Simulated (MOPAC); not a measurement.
# PM6-DH+ run of C6F6 (hexafluorobenzene)

Aim: a structure relaxation of C6F6 (hexafluorobenzene). 

The results are computed with MOPAC 23.2.5.

6 further runs of the same task are left out: 6 set aside as unsound or not needed.

**The experiment to reproduce.**

CRC Handbook of Chemistry and Physics quotes, for the gas at 298.15 K: heat of formation -228.3 kcal/mol.

The results are compared with them further down.

### Step 1. Starting point

C6F6: 12 atoms, total charge 0, spin state singlet. As SMILES, `Fc1c(F)c(F)c(F)c(F)c1F`. All atoms were displaced at random from a relaxed shape. The run starts from this shape.

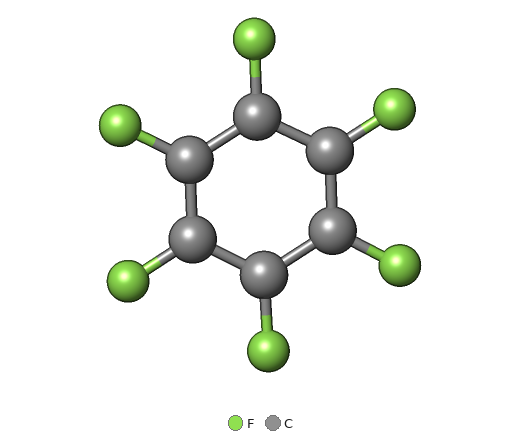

The structure, seen from a chosen angle (fluorine green, carbon grey).

### Step 2. A structure relaxation at PM6-DH+

Contents of run.mop:

```
PM6-DH+ GRADIENTS CYCLES=300 SINGLET DISP GNORM=0.05 MULLIK AUX(PRECISION=6) THREADS=1
hexafluorobenzene, PM6-DH+

F      1.820656    -1.722177    -1.086219
C      0.934556    -0.895799    -0.557067
C     -0.010111    -0.268475    -1.369965
F     -0.065494    -0.547581    -2.654330
C     -0.960212     0.595233    -0.803146
F     -1.853397     1.172630    -1.601138
C     -0.925396     0.888025     0.553288
F     -1.807146     1.728341     1.072851
C      0.018882     0.279113     1.363466
F      0.042452     0.560296     2.681253
C      0.937888    -0.591682     0.811560
F      1.869809    -1.174531     1.594417
```

Run with:

```sh
$ mopac run.mop
```

run.out:

```text
MOPAC v23.2.5
PM6-DH+ CALCULATION RESULTS

 *  PM6-DH+    - CORRECT DISPERSION AND HYDROGEN BOND TERMS USING PM6-DH+
 *  SINGLET    - SPIN STATE DEFINED AS A SINGLET
 *  THREADS=1  - MULTI-THREADING NOT USED
 *  CYCLES=    - DO A MAXIMUM OF 300 STEPS
 *  GNORM      - EXIT WHEN GRADIENT NORM DROPS BELOW 0.050
 *  AUX        - OUTPUT AUXILIARY INFORMATION
 *  GRADIENTS  - ALL GRADIENTS TO BE PRINTED
 *  DISP       - PRINT DISPERSION AND HYDROGEN BOND ENERGIES
 *  MULLIK     - THE MULLIKEN ANALYSIS TO BE PERFORMED
PM6-DH+ GRADIENTS CYCLES=300 SINGLET DISP GNORM=0.05 MULLIK AUX(PRECISION=6) THREADS=1
 hexafluorobenzene, PM6-DH+

   ATOM   CHEMICAL          X               Y               Z
  NUMBER   SYMBOL      (ANGSTROMS)     (ANGSTROMS)     (ANGSTROMS)

     1       F          1.82065600  *  -1.72217700  *  -1.08621900  *
     2       C          0.93455600  *  -0.89579900  *  -0.55706700  *
     3       C         -0.01011100  *  -0.26847500  *  -1.36996500  *
     4       F         -0.06549400  *  -0.54758100  *  -2.65433000  *
     5       C         -0.96021200  *   0.59523300  *  -0.80314600  *
     6       F         -1.85339700  *   1.17263000  *  -1.60113800  *
     7       C         -0.92539600  *   0.88802500  *   0.55328800  *
     8       F         -1.80714600  *   1.72834100  *   1.07285100  *
     9       C          0.01888200  *   0.27911300  *   1.36346600  *
    10       F          0.04245200  *   0.56029600  *   2.68125300  *
    11       C          0.93788800  *  -0.59168200  *   0.81156000  *
    12       F          1.86980900  *  -1.17453100  *   1.59441700  *

          CARTESIAN COORDINATES

    NO.       ATOM           X           Y           Z

     1         F          1.8207     -1.7222     -1.0862
     2         C          0.9346     -0.8958     -0.5571
     3         C         -0.0101     -0.2685     -1.3700
     4         F         -0.0655     -0.5476     -2.6543
     5         C         -0.9602      0.5952     -0.8031
     6         F         -1.8534      1.1726     -1.6011
     7         C         -0.9254      0.8880      0.5533
     8         F         -1.8071      1.7283      1.0729
     9         C          0.0189      0.2791      1.3635
    10         F          0.0425      0.5603      2.6813
    11         C          0.9379     -0.5917      0.8116
    12         F          1.8698     -1.1745      1.5944

 "Third-Generation Hydrogen-Bonding Corrections for Semiempirical QM Methods and Force Fields"

           Empirical Formula: C6 F6  =    12 atoms

      MOLECULAR POINT GROUP   :   C2h

 SINGLET STATE CALCULATION

      RHF CALCULATION, NO. OF DOUBLY OCCUPIED LEVELS = 33

          Geometry optimization using EF

          DIAGONAL MATRIX USED AS START HESSIAN

 CYCLE:     1 TIME:   0.000 TIME LEFT:  2.00D  GRAD.:    77.064 HEAT: -236.9451
 CYCLE:     2 TIME:   0.016 TIME LEFT:  2.00D  GRAD.:    59.090 HEAT: -237.6920
 CYCLE:     3 TIME:   0.000 TIME LEFT:  2.00D  GRAD.:    55.896 HEAT: -237.7112
 CYCLE:     4 TIME:   0.008 TIME LEFT:  2.00D  GRAD.:    56.435 HEAT: -237.7595
 CYCLE:     5 TIME:   0.008 TIME LEFT:  2.00D  GRAD.:    25.863 HEAT: -238.3647
 CYCLE:     6 TIME:   0.000 TIME LEFT:  2.00D  GRAD.:    19.105 HEAT: -238.4529
 CYCLE:     7 TIME:   0.008 TIME LEFT:  2.00D  GRAD.:    17.363 HEAT: -238.4639
 CYCLE:     8 TIME:   0.008 TIME LEFT:  2.00D  GRAD.:     9.236 HEAT: -238.5173
 CYCLE:     9 TIME:   0.000 TIME LEFT:  2.00D  GRAD.:     5.817 HEAT: -238.5327
 CYCLE:    10 TIME:   0.008 TIME LEFT:  2.00D  GRAD.:     2.720 HEAT: -238.5400
 CYCLE:    11 TIME:   0.000 TIME LEFT:  2.00D  GRAD.:     5.495 HEAT: -238.5378
 CYCLE:    12 TIME:   0.008 TIME LEFT:  2.00D  GRAD.:     5.744 HEAT: -238.5390
 CYCLE:    13 TIME:   0.000 TIME LEFT:  2.00D  GRAD.:     4.863 HEAT: -238.5395
 CYCLE:    14 TIME:   0.008 TIME LEFT:  2.00D  GRAD.:     5.219 HEAT: -238.5403
 CYCLE:    15 TIME:   0.000 TIME LEFT:  2.00D  GRAD.:     4.616 HEAT: -238.5419
 CYCLE:    16 TIME:   0.000 TIME LEFT:  2.00D  GRAD.:     5.691 HEAT: -238.5411
 CYCLE:    17 TIME:   0.008 TIME LEFT:  2.00D  GRAD.:     2.358 HEAT: -238.5467
 CYCLE:    18 TIME:   0.000 TIME LEFT:  2.00D  GRAD.:     2.182 HEAT: -238.5474
 CYCLE:    19 TIME:   0.008 TIME LEFT:  2.00D  GRAD.:     1.873 HEAT: -238.5476
 CYCLE:    20 TIME:   0.000 TIME LEFT:  2.00D  GRAD.:     1.058 HEAT: -238.5483
 CYCLE:    21 TIME:   0.000 TIME LEFT:  2.00D  GRAD.:     1.064 HEAT: -238.5484
 CYCLE:    22 TIME:   0.008 TIME LEFT:  2.00D  GRAD.:     0.768 HEAT: -238.5486
 CYCLE:    23 TIME:   0.000 TIME LEFT:  2.00D  GRAD.:     0.439 HEAT: -238.5487
 CYCLE:    24 TIME:   0.000 TIME LEFT:  2.00D  GRAD.:     0.251 HEAT: -238.5489
 CYCLE:    25 TIME:   0.008 TIME LEFT:  2.00D  GRAD.:     0.435 HEAT: -238.5491
 CYCLE:    26 TIME:   0.000 TIME LEFT:  2.00D  GRAD.:     0.520 HEAT: -238.5493
 CYCLE:    27 TIME:   0.008 TIME LEFT:  2.00D  GRAD.:     0.220 HEAT: -238.5494
 CYCLE:    28 TIME:   0.000 TIME LEFT:  2.00D  GRAD.:     0.275 HEAT: -238.5495
 CYCLE:    29 TIME:   0.000 TIME LEFT:  2.00D  GRAD.:     0.273 HEAT: -238.5496
 CYCLE:    30 TIME:   0.008 TIME LEFT:  2.00D  GRAD.:     0.127 HEAT: -238.5496
 CYCLE:    31 TIME:   0.000 TIME LEFT:  2.00D  GRAD.:     0.062 HEAT: -238.5496
 CYCLE:    32 TIME:   0.008 TIME LEFT:  2.00D  GRAD.:     0.078 HEAT: -238.5496
 CYCLE:    33 TIME:   0.000 TIME LEFT:  2.00D  GRAD.:     0.076 HEAT: -238.5496
 CYCLE:    34 TIME:   0.000 TIME LEFT:  2.00D  GRAD.:     0.037 HEAT: -238.5496

     GRADIENT =  0.03674 IS LESS THAN CUTOFF =  0.05000

 -------------------------------------------------------------------------------
 PM6-DH+ GRADIENTS CYCLES=300 SINGLET DISP GNORM=0.05 MULLIK AUX(PRECISION=6) THREADS=1
 hexafluorobenzene, PM6-DH+

     GEOMETRY OPTIMISED USING EIGENVECTOR FOLLOWING (EF).
     SCF FIELD WAS ACHIEVED

                              PM6-DH+ CALCULATION

          FINAL HEAT OF FORMATION =       -238.54961 KCAL/MOL =    -998.09156 KJ/MOL

          TOTAL ENERGY            =     -82091.24099 KCAL/MOL = ELECTRONIC ENERGY + CORE-CORE REPULSION
          ENERGY OF ATOMS         =      81854.17142 KCAL/MOL
                              SUM =       -237.06957 KCAL/MOL
          DISPERSION ENERGY       =         -1.48004 KCAL/MOL
                              SUM =       -238.54961 KCAL/MOL = FINAL HEAT OF FORMATION

          TOTAL ENERGY            =      -3559.81313 EV
          ELECTRONIC ENERGY       =     -12931.65375 EV
          CORE-CORE REPULSION     =       9371.84062 EV
          COSMO AREA              =        162.05 SQUARE ANGSTROMS
          COSMO VOLUME            =        158.99 CUBIC ANGSTROMS

          GRADIENT NORM           =          0.03674          =       0.01061 PER ATOM
          IONIZATION POTENTIAL    =         10.876820 EV
          HOMO LUMO ENERGIES (EV) =        -10.877 -1.468
          NO. OF FILLED LEVELS    =         33
          MOLECULAR WEIGHT        =        186.0564         POINT GROUP:  D6h

          MOLECULAR DIMENSIONS (Angstroms)

            Atom       Atom       Distance
            F     8    F     1     5.46069
            F    10    F     4     4.72918
            F    12    F     1     0.00172

          SCF CALCULATIONS        =         42

          WALL-CLOCK TIME         =      0.141 SECONDS
          COMPUTATION TIME        =      0.140 SECONDS

       FINAL  POINT  AND  DERIVATIVES

   PARAMETER     ATOM    TYPE            VALUE        GRADIENT
      1          1  F    CARTESIAN X     1.819727     -0.004083  KCAL/ANGSTROM
      2          1  F    CARTESIAN Y    -1.727305     -0.007789  KCAL/ANGSTROM
      3          1  F    CARTESIAN Z    -1.073634     -0.001403  KCAL/ANGSTROM
      4          2  C    CARTESIAN X     0.935423     -0.009072  KCAL/ANGSTROM
      5          2  C    CARTESIAN Y    -0.887134     -0.002647  KCAL/ANGSTROM
      6          2  C    CARTESIAN Z    -0.551724     -0.001840  KCAL/ANGSTROM
      7          3  C    CARTESIAN X    -0.026750     -0.003351  KCAL/ANGSTROM
      8          3  C    CARTESIAN Y    -0.280615     -0.003283  KCAL/ANGSTROM
      9          3  C    CARTESIAN Z    -1.374078      0.003444  KCAL/ANGSTROM
     10          4  F    CARTESIAN X    -0.052371      0.000151  KCAL/ANGSTROM
     11          4  F    CARTESIAN Y    -0.547712      0.003027  KCAL/ANGSTROM
     12          4  F    CARTESIAN Z    -2.673381     -0.001341  KCAL/ANGSTROM
     13          5  C    CARTESIAN X    -0.961982      0.007069  KCAL/ANGSTROM
     14          5  C    CARTESIAN Y     0.608536      0.001536  KCAL/ANGSTROM
     15          5  C    CARTESIAN Z    -0.821842      0.008987  KCAL/ANGSTROM
     16          6  F    CARTESIAN X    -1.872029     -0.006603  KCAL/ANGSTROM
     17          6  F    CARTESIAN Y     1.181154      0.003559  KCAL/ANGSTROM
     18          6  F    CARTESIAN Z    -1.599080      0.000216  KCAL/ANGSTROM
     19          7  C    CARTESIAN X    -0.934441      0.001760  KCAL/ANGSTROM
     20          7  C    CARTESIAN Y     0.891751      0.010705  KCAL/ANGSTROM
     21          7  C    CARTESIAN Z     0.552597     -0.010127  KCAL/ANGSTROM
     22          8  F    CARTESIAN X    -1.818274      0.010292  KCAL/ANGSTROM
     23          8  F    CARTESIAN Y     1.732419      0.007920  KCAL/ANGSTROM
     24          8  F    CARTESIAN Z     1.074476      0.000551  KCAL/ANGSTROM
     25          9  C    CARTESIAN X     0.027608      0.005026  KCAL/ANGSTROM
     26          9  C    CARTESIAN Y     0.284914     -0.000669  KCAL/ANGSTROM
     27          9  C    CARTESIAN Z     1.375057      0.011734  KCAL/ANGSTROM
     28         10  F    CARTESIAN X     0.053168     -0.007702  KCAL/ANGSTROM
     29         10  F    CARTESIAN Y     0.552106     -0.007474  KCAL/ANGSTROM
     30         10  F    CARTESIAN Z     2.674355     -0.005469  KCAL/ANGSTROM
     31         11  C    CARTESIAN X     0.962355      0.008470  KCAL/ANGSTROM
     32         11  C    CARTESIAN Y    -0.604659     -0.009399  KCAL/ANGSTROM
     33         11  C    CARTESIAN Z     0.822920      0.002626  KCAL/ANGSTROM
     34         12  F    CARTESIAN X     1.871407     -0.001960  KCAL/ANGSTROM
     35         12  F    CARTESIAN Y    -1.178754      0.004511  KCAL/ANGSTROM
     36         12  F    CARTESIAN Z     1.600285     -0.007383  KCAL/ANGSTROM

   ATOM   CHEMICAL          X               Y               Z
  NUMBER   SYMBOL      (ANGSTROMS)     (ANGSTROMS)     (ANGSTROMS)

     1       F          1.81972697  *  -1.72730542  *  -1.07363350  *
     2       C          0.93542312  *  -0.88713398  *  -0.55172427  *
     3       C         -0.02675006  *  -0.28061513  *  -1.37407814  *
     4       F         -0.05237142  *  -0.54771216  *  -2.67338114  *
     5       C         -0.96198199  *   0.60853597  *  -0.82184164  *
     6       F         -1.87202878  *   1.18115433  *  -1.59908028  *
     7       C         -0.93444078  *   0.89175097  *   0.55259729  *
     8       F         -1.81827425  *   1.73241945  *   1.07447627  *
     9       C          0.02760810  *   0.28491370  *   1.37505685  *
    10       F          0.05316778  *   0.55210562  *   2.67435499  *
    11       C          0.96235530  *  -0.60465931  *   0.82292041  *
    12       F          1.87140661  *  -1.17875445  *   1.60028547  *

                             CARTESIAN COORDINATES

   1    F        1.819726974    -1.727305419    -1.073633503
   2    C        0.935423118    -0.887133976    -0.551724268
   3    C       -0.026750063    -0.280615132    -1.374078142
   4    F       -0.052371420    -0.547712159    -2.673381139
   5    C       -0.961981987     0.608535969    -0.821841643
   6    F       -1.872028777     1.181154328    -1.599080277
   7    C       -0.934440782     0.891750966     0.552597294
   8    F       -1.818274247     1.732419455     1.074476269
   9    C        0.027608096     0.284913699     1.375056851
  10    F        0.053167778     0.552105615     2.674354992
  11    C        0.962355302    -0.604659310     0.822920408
  12    F        1.871406606    -1.178754453     1.600285470

           Empirical Formula: C6 F6  =    12 atoms

      MOLECULAR POINT GROUP   :   D6h

                  EIGENVALUES
 -43.32378 -43.32369 -43.31572 -43.24652 -43.24637 -43.14693 -31.61449 -27.20755
 -27.20731 -23.39199 -23.39183 -20.16509 -19.76799 -18.91708 -18.83681 -18.08916
 -18.08908 -17.79522 -17.79518 -17.70677 -17.70665 -17.60281 -17.60273 -17.49778
 -17.38740 -17.24660 -17.24654 -14.81928 -14.81908 -14.48099 -13.61453 -10.87692
 -10.87682  -1.46813  -1.46808   0.78094   1.25250   1.37688   1.44894   1.44909
   2.23520   2.23524   2.77115   2.77128   2.84440   3.14327   3.14337   3.66730

              NET ATOMIC CHARGES AND DIPOLE CONTRIBUTIONS

  ATOM NO.   TYPE          CHARGE      No. of ELECS.   s-Pop       p-Pop
    1          F          -0.064769        7.0648     1.96996     5.09481
    2          C           0.064761        3.9352     1.10609     2.82915
    3          C           0.064773        3.9352     1.10609     2.82914
    4          F          -0.064768        7.0648     1.96996     5.09481
    5          C           0.064770        3.9352     1.10610     2.82913
    6          F          -0.064769        7.0648     1.96996     5.09481
    7          C           0.064769        3.9352     1.10611     2.82912
    8          F          -0.064770        7.0648     1.96996     5.09481
    9          C           0.064780        3.9352     1.10609     2.82913
   10          F          -0.064767        7.0648     1.96996     5.09481
   11          C           0.064763        3.9352     1.10610     2.82914
   12          F          -0.064773        7.0648     1.96996     5.09481
 DIPOLE           X         Y         Z       TOTAL
 POINT-CHG.     0.000     0.000    -0.000     0.000
 HYBRID        -0.000    -0.000    -0.000     0.000
 SUM            0.000     0.000    -0.000     0.000

          ATOMIC ORBITAL ELECTRON POPULATIONS

     Atom    s        px        py        pz
    1  F   1.96996   1.60444   1.63748   1.85289
    2  C   1.10609   0.93939   0.96112   0.92864
    3  C   1.10609   0.97590   0.99078   0.86246
    4  F   1.96996   1.97592   1.93909   1.17980
    5  C   1.10610   0.93718   0.97877   0.91317
    6  F   1.96996   1.58246   1.81716   1.69519
    7  C   1.10611   0.93943   0.96103   0.92866
    8  F   1.96996   1.60486   1.63704   1.85291
    9  C   1.10609   0.97597   0.99070   0.86246
   10  F   1.96996   1.97592   1.93907   1.17982
   11  C   1.10610   0.93735   0.97866   0.91313
   12  F   1.96996   1.58341   1.81629   1.69511

           MULLIKEN POPULATION ANALYSIS

        MULLIKEN POPULATIONS AND CHARGES

      NO.  ATOM   POPULATION      CHARGE
        1    F     7.070827     -0.070827
        2    C     3.929182      0.070818
        3    C     3.929168      0.070832
        4    F     7.070827     -0.070827
        5    C     3.929171      0.070829
        6    F     7.070828     -0.070828
        7    C     3.929172      0.070828
        8    F     7.070829     -0.070829
        9    C     3.929160      0.070840
       10    F     7.070826     -0.070826
       11    C     3.929179      0.070821
       12    F     7.070831     -0.070831

 *                    *
 * JOB ENDED NORMALLY *
 *                    *

 TOTAL JOB TIME:             0.14 SECONDS

 == MOPAC DONE ==
```

Run time: 0.16 s. Hardware: 1 thread of Arm Neoverse V1, shared host.

Steps, from the record of the run:

```
step  energy from the first frame kept (eV)  largest force (eV/Å)
   0                                 0.0000                2.0456
   2                                -0.0332                1.1758
   4                                -0.0616                0.5684
   6                                -0.0659                0.4910
   8                                -0.0688                0.1257
  10                                -0.0691                0.1330
  12                                -0.0691                0.1295
  14                                -0.0692                0.1028
  16                                -0.0695                0.0735
  18                                -0.0695                0.0444
  20                                -0.0695                0.0288
  22                                -0.0695                0.0090
  24                                -0.0696                0.0088
  26                                -0.0696                0.0059
  28                                -0.0696                0.0058
  30                                -0.0696                0.0013
  32                                -0.0696                0.0016
  33                                -0.0696                0.0006
```

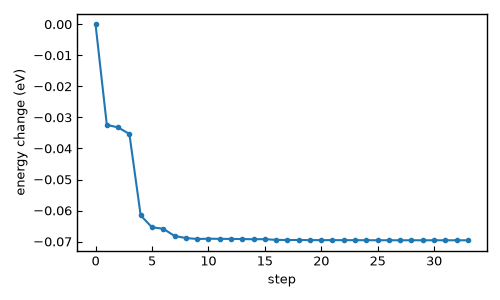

Energy along the run.

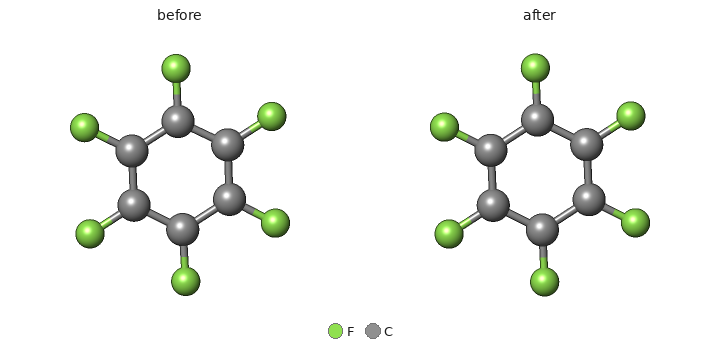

Before and after, at one scale.

After the run. Bond lengths: F1–C2 1.327 Å, C2–C3 1.404 Å, C3–F4 1.327 Å, C3–C5 1.404 Å, C5–F6 1.327 Å, C5–C7 1.404 Å, C7–F8 1.327 Å, C7–C9 1.404 Å, C9–F10 1.327 Å, C2–C11 1.404 Å, C9–C11 1.404 Å, C11–F12 1.327 Å. Some angles: F1–C2–C3 120.0°, F1–C2–C11 120.0°, C3–C2–C11 120.0°, C2–C3–F4 120.0°, C2–C3–C5 120.0°, F4–C3–C5 120.0°, C3–C5–F6 120.0°, C3–C5–C7 120.0°, F6–C5–C7 120.0°, C5–C7–F8 120.0°.

### Step 3. Outcome

At PM6-DH+:

| quantity | value |
| --- | --- |
| total energy at the end | -130.82072 Eh |
| dipole moment | 0.00 D |
| HOMO energy | -10.88 eV |
| LUMO energy | -1.47 eV |
| HOMO–LUMO gap | 9.41 eV |
| dispersion energy | -6.19 kJ/mol |
| heat of formation | -238.5 kcal/mol |

In words: At the final geometry: Bond lengths: F1–C2 1.327 Å, C2–C3 1.404 Å, C3–F4 1.327 Å, C3–C5 1.404 Å, C5–F6 1.327 Å, C5–C7 1.404 Å, C7–F8 1.327 Å, C7–C9 1.404 Å, C9–F10 1.327 Å, C2–C11 1.404 Å, C9–C11 1.404 Å, C11–F12 1.327 Å. Some angles: F1–C2–C3 120.0°, F1–C2–C11 120.0°, C3–C2–C11 120.0°, C2–C3–F4 120.0°, C2–C3–C5 120.0°, F4–C3–C5 120.0°, C3–C5–F6 120.0°, C3–C5–C7 120.0°, F6–C5–C7 120.0°, C5–C7–F8 120.0°. The optimisation took 33 steps and changed the energy by -0.070 eV. The measured heat of formation at 298 K is -228.3 kcal/mol (CRC Handbook of Chemistry and Physics); the method is off by -10.2 kcal/mol.
